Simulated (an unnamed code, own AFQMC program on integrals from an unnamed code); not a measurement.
# SO+ (doublet): AFQMC on the coupled-cluster ladder, cc-pVDZ

How near does AFQMC come to the top of the ladder for SO+ (doublet)?

Program: unnamed code, Gaussian basis, and an in-house AFQMC program on its integrals; all values are calculated. Level of theory: cc-pVDZ, frozen cores. These are calculated values, not measurements.

The runs, in order: PBE (unrestricted); r2SCAN (unrestricted); PBE0 (unrestricted); B3LYP (unrestricted); wB97M-V (unrestricted); B2PLYP (unrestricted); CCSD(T) on ROHF; CCSDT(Q) on ROHF; Phaseless AFQMC, CISD trial on ROHF; Phaseless AFQMC, CISD trial on ROHF; CCSD(T) on UHF; CCSDT(Q) on UHF; CCSD(T) on UHF; CCSD(T) on UHF; Phaseless AFQMC, CISD trial on UHF; Phaseless AFQMC, single-determinant trial on UHF.

5 further runs of the same task are left out: 5 that didn't finish.

**1. The geometry**

The geometry is a PBE0/def2-TZVP stationary point (not a proven minimum) of the parent state, kept for this charge and spin.

2 atoms, charge 1, spin multiplicity 2.

Atoms are counted from 1 here; the program's logs count them from 0.

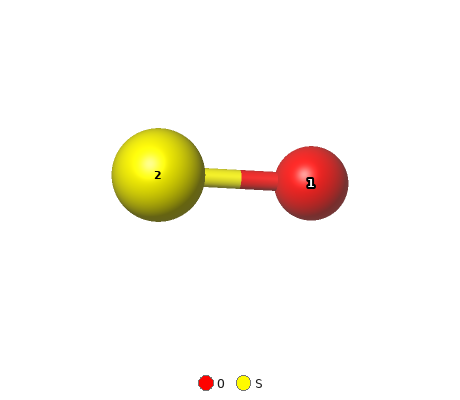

The geometry (oxygen red, sulfur yellow); atoms are numbered from 1 in the order of the file.

Coordinates:

```xyz
2

O     0.0000    0.0000    0.0000
S     0.0000    0.0000    1.6425
```

**2. PBE (unrestricted)**

The input, in.yaml:

```yaml
crystal:
  periodic: [false, false, false]
  atoms:
    - {symbol: O, position_ang: [0.000000, 0.000000, 0.000000]}
    - {symbol: S, position_ang: [0.000000, 0.000000, 1.642500]}
basis:
  gaussian: {orbitals: cc-pVDZ}
total_charge: 1
magnetization: {spin_polarized: true, initial_magnetization: 1}
hamiltonian: {xc: {name: PBE}}
output: {orbitals: {seedname: orbitals}}
```

Started as:

```
> dft run in.yaml --threads 1 --pin off --events-out ev --progress --plain --max-ram 1843MiB
```

Standard output:

```text
Functional definition: PBE
  name "PBE"
  cite "Perdew, Burke & Ernzerhof, Phys. Rev. Lett. 77, 3865 (1996) doi:10.1103/PhysRevLett.77.3865"
  parent pbe
  parameter kappa = 0.804
  parameter beta = 0.06672455060314922
  exchange = pbe_x(kappa = kappa, mu = beta*pi^2/3)
  correlation = pbe_c(beta = beta)
321 factors; integrals over basis functions are off by at most 1.3e-3 eV
mean field evaluation 1: about -12833.9494 eV, gradient 8.0e1 eV
mean field evaluation 2: about -12653.7874 eV, gradient 1.7e2 eV
mean field evaluation 4: about -12859.7278 eV, gradient 2.9e1 eV
mean field evaluation 8: about -12863.2933 eV, gradient 3.8e-1 eV
mean field evaluation 16: about -12863.2924 eV, gradient 4.3e-3 eV
mean field evaluation 32: about -12863.2417 eV, gradient 2.0e0 eV
mean field -12863.29242998 eV, -472.7172777491 hartree, gradient 1.4e-5 eV, S^2 0.751574; 3 other end points of the search recorded, 0 dependent functions left out
reference -12863.29244587 eV, -472.7172783331 hartree; 12, 11 occupied and 20, 21 virtual orbitals, 321 factors
Total energy: -12863.29244587 eV, -472.7172783331 hartree
```

Wall time 1.1 s (1 thread of Arm Neoverse V1, shared host).

From the report: ⟨S²⟩ of the determinant 0.752 (pure doublet: 0.75).

**3. r2SCAN (unrestricted)**

Changes to in.yaml since step 2:

```diff
@@ -9,3 +9,2 @@
 magnetization: {spin_polarized: true, initial_magnetization: 1}
-hamiltonian: {xc: {name: PBE}}
-output: {orbitals: {seedname: orbitals}}
+hamiltonian: {xc: {name: r2SCAN}}
```

The command is unchanged.

Standard output, cut to the lines that bear on the results:

```text
Functional definition: r2SCAN
  name "r2SCAN"
  cite "Furness, Kaplan, Ning, Perdew & Sun, J. Phys. Chem. Lett. 11, 8208 (2020) doi:10.1021/acs.jpclett.0c02405"
  cite "Furness, Kaplan, Ning, Perdew & Sun, J. Phys. Chem. Lett. 11, 9248 (2020) doi:10.1021/acs.jpclett.0c03077"
  parent r2scan
[...]
321 factors; integrals over basis functions are off by at most 1.3e-3 eV
[...]
mean field -12867.75619189 eV, -472.8813179734 hartree, gradient 1.8e-5 eV, S^2 0.811065; 5 other end points of the search recorded, 0 dependent functions left out
reference -12867.75619607 eV, -472.8813181271 hartree; 12, 11 occupied and 20, 21 virtual orbitals, 321 factors
Total energy: -12867.75619607 eV, -472.8813181271 hartree
```

Run time: 3.7 s. Hardware: 1 thread of Arm Neoverse V1, shared host.

From the report: ⟨S²⟩ of the determinant 0.811 (pure doublet: 0.75).

**4. PBE0 (unrestricted)**

Changes to in.yaml since step 3:

```diff
@@ -9,2 +9,3 @@
 magnetization: {spin_polarized: true, initial_magnetization: 1}
-hamiltonian: {xc: {name: r2SCAN}}
+hamiltonian: {xc: {name: PBE0}}
+output: {orbitals: {seedname: orbitals}}
```

The command is unchanged.

Standard output, cut to the lines that bear on the results:

```text
Functional definition: PBE0
  name "PBE0"
  cite "Adamo & Barone, J. Chem. Phys. 110, 6158 (1999) doi:10.1063/1.478522"
  cite "Perdew, Burke & Ernzerhof, Phys. Rev. Lett. 77, 3865 (1996) doi:10.1103/PhysRevLett.77.3865"
  parent pbe
[...]
321 factors; integrals over basis functions are off by at most 1.3e-3 eV
[...]
mean field -12863.33093729 eV, -472.7186928667 hartree, gradient 1.4e-5 eV, S^2 0.939403; 3 other end points of the search recorded, 0 dependent functions left out
reference -12863.33094930 eV, -472.7186933079 hartree; 12, 11 occupied and 20, 21 virtual orbitals, 321 factors
Total energy: -12863.33094930 eV, -472.7186933079 hartree
```

Run time: 2.2 s. Hardware: 1 thread of Arm Neoverse V1, shared host.

From the report: ⟨S²⟩ of the determinant 0.939 (pure doublet: 0.75).

**5. B3LYP (unrestricted)**

Changes to in.yaml since step 4:

```diff
@@ -9,3 +9,2 @@
 magnetization: {spin_polarized: true, initial_magnetization: 1}
-hamiltonian: {xc: {name: PBE0}}
-output: {orbitals: {seedname: orbitals}}
+hamiltonian: {xc: {name: B3LYP}}
```

Same command.

Standard output, cut to the lines that bear on the results:

```text
Functional definition: B3LYP
  name "B3LYP"
  cite "Stephens, Devlin, Chabalowski & Frisch, J. Phys. Chem. 98, 11623 (1994) doi:10.1021/j100096a001"
  cite "Becke, Phys. Rev. A 38, 3098 (1988) doi:10.1103/PhysRevA.38.3098"
  cite "Lee, Yang & Parr, Phys. Rev. B 37, 785 (1988) doi:10.1103/PhysRevB.37.785"
  cite "Vosko, Wilk & Nusair, Can. J. Phys. 58, 1200 (1980) doi:10.1139/p80-159"
[...]
321 factors; integrals over basis functions are off by at most 1.3e-3 eV
[...]
mean field -12869.86658531 eV, -472.9588735012 hartree, gradient 1.1e-5 eV, S^2 0.820131; 3 other end points of the search recorded, 0 dependent functions left out
reference -12869.86672016 eV, -472.9588784570 hartree; 12, 11 occupied and 20, 21 virtual orbitals, 321 factors
Total energy: -12869.86672016 eV, -472.9588784570 hartree
```

Wall time 1.7 s (1 thread of Arm Neoverse V1, shared host).

From the report: ⟨S²⟩ of the determinant 0.820 (pure doublet: 0.75).

**6. wB97M-V (unrestricted)**

Changes to in.yaml since step 5:

```diff
@@ -9,2 +9,3 @@
 magnetization: {spin_polarized: true, initial_magnetization: 1}
-hamiltonian: {xc: {name: B3LYP}}
+hamiltonian: {xc: {name: wB97M-V}}
+output: {orbitals: {seedname: orbitals}}
```

The command is unchanged.

Standard output, cut to the lines that bear on the results:

```text
Functional definition: wB97M-V
  name "wB97M-V"
  cite "Mardirossian & Head-Gordon, J. Chem. Phys. 144, 214110 (2016) doi:10.1063/1.4952647"
  cite "Becke, J. Chem. Phys. 107, 8554 (1997) doi:10.1063/1.475007"
  cite "Vydrov & Van Voorhis, J. Chem. Phys. 133, 244103 (2010) doi:10.1063/1.3521275"
  # Of w^i u^j: cxij and so on, Table III.
[...]
  gx(w, u) = 1 - cx + cx01*u + cx10*w
  gss(w, u) = css00 + css04*u^4 + css10*w + css20*w^2 + css43*w^4*u^3
  gos(w, u) = cos00 + cos10*w + (cos20 + cos21*u)*w^2 + (cos60 + cos61*u)*w^6
[...]
      + integral(e_c_pw_mod_opposite_spin*gos(b97_w_opposite, b97_u_opposite)) + vv10(b, c)
321 factors; integrals over basis functions are off by at most 1.3e-3 eV
76 factors; integrals over basis functions are off by at most 1.4e-5 eV
[...]
mean field -12868.27934923 eV, -472.9005436513 hartree, gradient 2.0e-5 eV, S^2 0.800843; 2 other end points of the search recorded, 0 dependent functions left out
reference -12868.27936707 eV, -472.9005443069 hartree; 12, 11 occupied and 20, 21 virtual orbitals, 321 factors
Total energy: -12868.27936707 eV, -472.9005443069 hartree
```

Wall time 5.5 s (1 thread of Arm Neoverse V1, shared host).

From the report: ⟨S²⟩ of the determinant 0.801 (pure doublet: 0.75).

**7. B2PLYP (unrestricted)**

Changes to in.yaml since step 6:

```diff
@@ -9,3 +9,3 @@
 magnetization: {spin_polarized: true, initial_magnetization: 1}
-hamiltonian: {xc: {name: wB97M-V}}
-output: {orbitals: {seedname: orbitals}}
+hamiltonian: {xc: {name: B2PLYP}}
+correlation: {electrons: outside_noble_gas}
```

The command is unchanged.

Standard output, cut to the lines that bear on the results:

```text
Functional definition: B2PLYP
  name "B2PLYP"
  cite "Grimme, J. Chem. Phys. 124, 034108 (2006) doi:10.1063/1.2148954"
  cite "Becke, Phys. Rev. A 38, 3098 (1988) doi:10.1103/PhysRevA.38.3098"
  cite "Lee, Yang & Parr, Phys. Rev. B 37, 785 (1988) doi:10.1103/PhysRevB.37.785"
[...]
321 factors; integrals over basis functions are off by at most 1.3e-3 eV
[...]
mean field -12861.42777244 eV, -472.6487528482 hartree, gradient 3.7e-6 eV, S^2 1.360062; 5 other end points of the search recorded, 0 dependent functions left out
6 core orbitals not correlated: weight in the atoms' cores, before any rotation towards them, 1.000 or more for the frozen orbitals, at most 0.000 for the correlated occupied ones
reference -12861.42785954 eV, -472.6487560490 hartree; 6, 5 occupied and 20, 21 virtual orbitals, 321 factors
second order -9.50756695 eV of doubles, -0.00000000 eV of singles
Total energy: -12863.99490261 eV, -472.7430931421 hartree
```

It took 3.1 s on 1 thread of Arm Neoverse V1, shared host.

From the report: ⟨S²⟩ of the determinant 1.360 (pure doublet: 0.75). The determinant is far from a pure spin state, so its energy mixes those of several spin states (harmless only where they are near-degenerate, as at dissociation).

**8. CCSD(T) on ROHF**

The input, in.yaml:

```yaml
crystal:
  periodic: [false, false, false]
  atoms:
    - {symbol: O, position_ang: [0.000000, 0.000000, 0.000000]}
    - {symbol: S, position_ang: [0.000000, 0.000000, 1.642500]}
basis:
  gaussian: {orbitals: cc-pVDZ}
total_charge: 1
magnetization: {spin_polarized: false, initial_magnetization: 1}
correlation: {method: ccsd_t, electrons: outside_noble_gas, hamiltonian_folder: ham}
```

Launched as before.

Standard output, cut to the lines that bear on the results:

```text
Functional definition: HF
  name "HF"
  cite "Fock, Z. Phys. 61, 126 (1930) doi:10.1007/BF01340294"
  parent pbe
[...]
321 factors; integrals over basis functions are off by at most 1.3e-3 eV
[...]
mean field -12841.28581943 eV, -471.9085497278 hartree, gradient 3.6e-6 eV, S^2 0.750000; 13 other end points of the search recorded, 0 dependent functions left out
[...]
determinant -12841.28581943 eV, -471.9085497278 hartree, with singles and doubles -12850.76472104 eV, -472.2568929371 hartree
determinant -12841.05827913 eV, -471.9001877762 hartree, with singles and doubles -12850.86749972 eV, -472.2606699840 hartree
determinant -12840.88418764 eV, -471.8937900320 hartree, with singles and doubles -12850.80372254 eV, -472.2583262158 hartree
determinant -12839.08650805 eV, -471.8277265253 hartree, with singles and doubles -12846.73387068 eV, -472.1087619183 hartree
[...]
determinant -12840.87375001 eV, -471.8934064562 hartree, with singles and doubles -12850.84383904 eV, -472.2598004699 hartree
determinant -12840.87375001 eV, -471.8934064562 hartree, with singles and doubles -12850.85290436 eV, -472.2601336143 hartree
unrestricted determinant -12842.89352708 eV, -471.9676318942 hartree, S^2 1.5848
6 core orbitals not correlated: weight in the atoms' cores, before any rotation towards them, 1.000 or more for the frozen orbitals, at most 0.000 for the correlated occupied ones
reference -12840.88418764 eV, -471.8937900319 hartree; 6, 5 occupied and 20, 21 virtual orbitals, 321 factors
second order -10.46140185 eV of doubles, -0.14612837 eV of singles
cycle   1  -8.98816455 eV  change     1.2e0 eV  update   1.8e-1
[...]
cycle  17  -9.91735207 eV  change    6.8e-6 eV  update   3.3e-6
perturbative correction -0.61811299 eV, -0.0227152333 hartree
WARN: the results are in doubt because among natural orbitals full CI differs from the method by -0.117 eV
Total energy: -12851.41965270 eV, -472.2809612315 hartree
In doubt: among natural orbitals full CI differs from the method by -0.117 eV
```

It took 4.3 s on 1 thread of Arm Neoverse V1, shared host.

From the report: correlation -10.5355 eV; T1 0.039; largest double amplitude 0.19. The program marks this result as in doubt; its last lines say why.

This run also writes the integrals to the folder ham.

**9. CCSDT(Q) on ROHF**

Changes to in.yaml since step 8:

```diff
@@ -9,2 +9,2 @@
 magnetization: {spin_polarized: false, initial_magnetization: 1}
-correlation: {method: ccsd_t, electrons: outside_noble_gas, hamiltonian_folder: ham}
+correlation: {method: ccsdt_q, electrons: outside_noble_gas}
```

Same command.

Standard output, cut to the lines that bear on the results:

```text
Functional definition: HF
  name "HF"
  cite "Fock, Z. Phys. 61, 126 (1930) doi:10.1007/BF01340294"
  parent pbe
[...]
554 factors; integrals over basis functions are off by at most 1.2e-7 eV
[...]
mean field -12841.28590993 eV, -471.9085530537 hartree, gradient 3.6e-6 eV, S^2 0.750000; 13 other end points of the search recorded, 0 dependent functions left out
[...]
determinant -12841.28590993 eV, -471.9085530537 hartree, with singles and doubles -12850.76482320 eV, -472.2568966913 hartree
determinant -12841.05838826 eV, -471.9001917864 hartree, with singles and doubles -12850.86760181 eV, -472.2606737356 hartree
determinant -12840.88429772 eV, -471.8937940773 hartree, with singles and doubles -12850.80382584 eV, -472.2583300118 hartree
determinant -12839.08659222 eV, -471.8277296187 hartree, with singles and doubles -12846.73398452 eV, -472.1087661022 hartree
[...]
determinant -12840.87385999 eV, -471.8934104977 hartree, with singles and doubles -12850.84394168 eV, -472.2598042419 hartree
determinant -12840.87385999 eV, -471.8934104977 hartree, with singles and doubles -12850.85300865 eV, -472.2601374467 hartree
unrestricted determinant -12842.89363437 eV, -471.9676358370 hartree, S^2 1.5848
6 core orbitals not correlated: weight in the atoms' cores, before any rotation towards them, 1.000 or more for the frozen orbitals, at most 0.000 for the correlated occupied ones
reference -12840.88429772 eV, -471.8937940772 hartree; 6, 5 occupied and 20, 21 virtual orbitals, 554 factors
second order -10.46140418 eV of doubles, -0.14612950 eV of singles
cycle   1  -8.98815339 eV  change     1.2e0 eV  update   2.0e-1
[...]
cycle  24  -10.52399723 eV  change    1.4e-7 eV  update   8.5e-7
perturbative correction -0.14543775 eV, -0.0053447388 hartree
WARN: these amplitudes may be one of several solutions (largest doubles amplitude 0.23, level shift 1.20 eV)
Total energy: -12851.55373271 eV, -472.2858885809 hartree
```

Run time: 14 s. Hardware: 1 thread of Arm Neoverse V1, shared host.

From the report: correlation -10.6694 eV; T1 0.039; largest double amplitude 0.23. The report flags that the cluster equations may have other roots.

**10. Phaseless AFQMC, CISD trial on ROHF**

It reads the integrals that the CCSD(T) run on this determinant wrote.

Started as:

```
> afqmc ham --method phaseless --trial cisd --walkers 60 --populations 1 --least-time 40 --time-step 0.005 --steps-per-block 50 --equilibration-blocks 28 --max-blocks 300 --target-error 0.0004 --factor-cut 1e-05 --start spin_pure --seed 8911 --release-times 0.24,0.51,0.99,1.62,2.4 --release-step 0.03 --release-every 4 --taylor-order 6
```

Standard output:

```text
orbitals 26  electrons 6 5  factors 177 of 321
reference energy -471.89379003 Eh
CCSD correlation -0.36445558 Eh in 18 cycles, weight of the determinant in the CISD state 0.8263
energy of the start -472.258245 Eh
 block  time / (1/Eh)  mean weight  energy / Eh
     1     0.250  0.9990  -472.256575
     2     0.500  0.9990  -472.261348
     3     0.750  1.0024  -472.288700
     4     1.000  1.0020  -472.265585
     5     1.250  1.0006  -472.266956
     6     1.500  0.9986  -472.285719
     7     1.750  0.9992  -472.288707
     8     2.000  0.9995  -472.389167
     9     2.250  1.0006  -472.306015
    10     2.500  0.9996  -472.276427
    17     4.250  1.0012  -472.294609
    25     6.250  1.0017  -472.273407
    33     8.250  1.0003  -472.302515
    41    10.250  0.9982  -472.385205
    49    12.250  1.0020  -472.310694
    57    14.250  1.0018  -472.276773
    65    16.250  1.0023  -472.326674
    73    18.250  0.9980  -472.271166
    81    20.250  0.9954  -472.266568
    89    22.250  1.0019  -472.286947
    97    24.250  0.9971  -472.308469
   105    26.250  1.0029  -472.300123
   113    28.250  0.9989  -472.287747
   121    30.250  1.0014  -472.277078
   129    32.250  0.9976  -472.265092
   137    34.250  1.0012  -472.276915
   145    36.250  1.0000  -472.278446
   153    38.250  1.0043  -472.260784
   161    40.250  1.0009  -472.276742
   169    42.250  1.0010  -472.281213
   177    44.250  0.9989  -472.268872
   185    46.250  1.0009  -472.274480
   193    48.250  1.0030  -472.273261
   201    50.250  0.9974  -472.267464
   209    52.250  0.9980  -472.324245
   217    54.250  1.0003  -472.275433
   225    56.250  1.0019  -472.258189
   233    58.250  0.9996  -472.345343
   241    60.250  0.9962  -472.373709
   249    62.250  0.9994  -472.272267
   257    64.250  1.0045  -472.290362
   265    66.250  0.9991  -472.267587
   273    68.250  1.0003  -472.307554
   281    70.250  1.0027  -472.263611
   289    72.250  1.0003  -472.269906
   297    74.250  1.0001  -472.265879
   305    76.250  1.0011  -472.383329
   313    78.250  1.0012  -472.275961
   321    80.250  0.9999  -472.288521
blocks merged  error / Eh  count
     1  0.001279  300
     2  0.001558  150
     4  0.001731  75
     8  0.001811  37
    16  0.002193  18
    32  0.002249  9
released: time / (1/Eh)  energy / Eh  error  mean overlap
  0.24  -472.283010  0.001449  0.9947
  0.51  -472.284197  0.001385  0.9883
  0.99  -472.286809  0.001630  0.9690
  1.62  -472.284301  0.001478  0.9755
  2.40  -472.287766  0.002372  0.9356
energy -472.282830 +/- 0.002193 Eh
```

Energy -12851.4705 ± 0.0597 eV. The run doesn't count as converged. Caveats: constraint bias not in the error; error above the target; large difference.

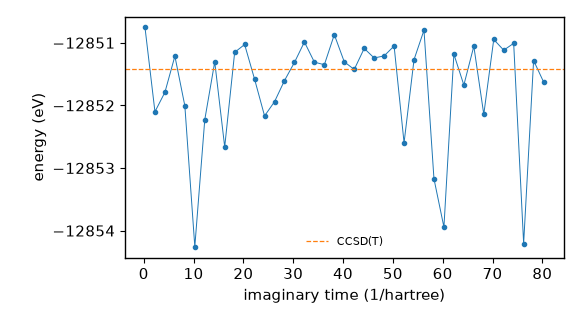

Block energies along the walk.

**11. Phaseless AFQMC, CISD trial on ROHF (settings varied)**

It reads the integrals that the CCSD(T) run on this determinant wrote.

Started as:

```
> afqmc ham --method phaseless --trial cisd --walkers 80 --populations 1 --least-time 40 --time-step 0.01 --steps-per-block 5 --equilibration-blocks 60 --max-blocks 1200 --target-error 0.0008 --factor-cut 1e-05 --start determinant --seed 2155 --taylor-order 6
```

Standard output:

```text
orbitals 26  electrons 6 5  factors 177 of 321
reference energy -471.89379003 Eh
CCSD correlation -0.36445558 Eh in 18 cycles, weight of the determinant in the CISD state 0.8263
energy of the start -472.258246 Eh
 block  time / (1/Eh)  mean weight  energy / Eh
     1     0.050  1.0060  -472.254854
     2     0.100  0.9998  -472.253104
     3     0.150  0.9983  -472.252359
     4     0.200  0.9979  -472.252320
     5     0.250  0.9987  -472.252441
     6     0.300  1.0011  -472.254243
     7     0.350  1.0005  -472.256134
     8     0.400  0.9994  -472.257469
     9     0.450  0.9997  -472.259283
    10     0.500  1.0008  -472.257880
    24     1.200  0.9953  -472.267917
    47     2.350  1.0009  -472.276941
    70     3.500  0.9993  -472.268910
    93     4.650  1.0010  -472.266772
   116     5.800  0.9986  -472.305041
   139     6.950  1.0020  -472.308516
   162     8.100  0.9996  -472.272750
   185     9.250  1.0059  -472.299130
   208    10.400  1.0053  -472.267974
   231    11.550  0.9956  -472.269837
   254    12.700  0.9996  -472.263445
   277    13.850  0.9980  -472.276482
   300    15.000  0.9937  -472.271753
   323    16.150  1.0014  -472.275952
   346    17.300  0.9965  -472.273990
   369    18.450  0.9973  -472.265152
   392    19.600  0.9963  -472.278591
   415    20.750  0.9979  -472.268448
   438    21.900  0.9965  -472.262947
   461    23.050  0.9988  -472.263365
   484    24.200  1.0038  -472.264657
   507    25.350  0.9955  -472.269540
   530    26.500  1.0038  -472.304860
   553    27.650  0.9923  -472.283623
   576    28.800  1.0038  -472.268599
   599    29.950  1.0030  -472.286463
   622    31.100  1.0022  -472.267792
   645    32.250  1.0041  -472.311200
   668    33.400  1.0017  -472.259548
   691    34.550  0.9983  -472.277582
   714    35.700  0.9976  -472.310105
   737    36.850  1.0016  -472.269758
   760    38.000  1.0005  -472.266755
   783    39.150  1.0009  -472.279020
   806    40.300  0.9975  -472.279450
   829    41.450  1.0009  -472.290540
   852    42.600  0.9959  -472.270027
   875    43.750  1.0019  -472.268074
   898    44.900  1.0005  -472.272213
   921    46.050  0.9995  -472.269883
   944    47.200  1.0015  -472.286670
blocks merged  error / Eh  count
     1  0.000473  887
     2  0.000638  443
     4  0.000848  221
     8  0.001110  110
    16  0.001271  55
    32  0.001552  27
    64  0.001645  13
energy -472.277828 +/- 0.001552 Eh
```

Energy -12851.3344 ± 0.0422 eV. Caveats: constraint bias not in the error; error above the target; large difference.

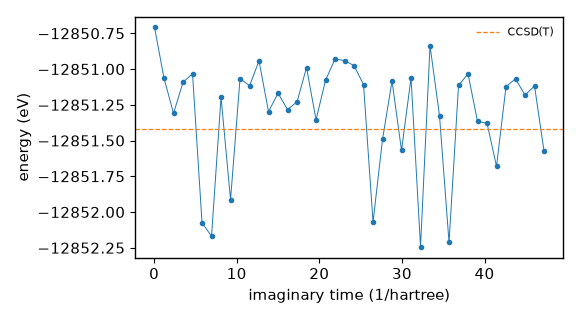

Block energies along the walk.

[end of part 1 of 2]
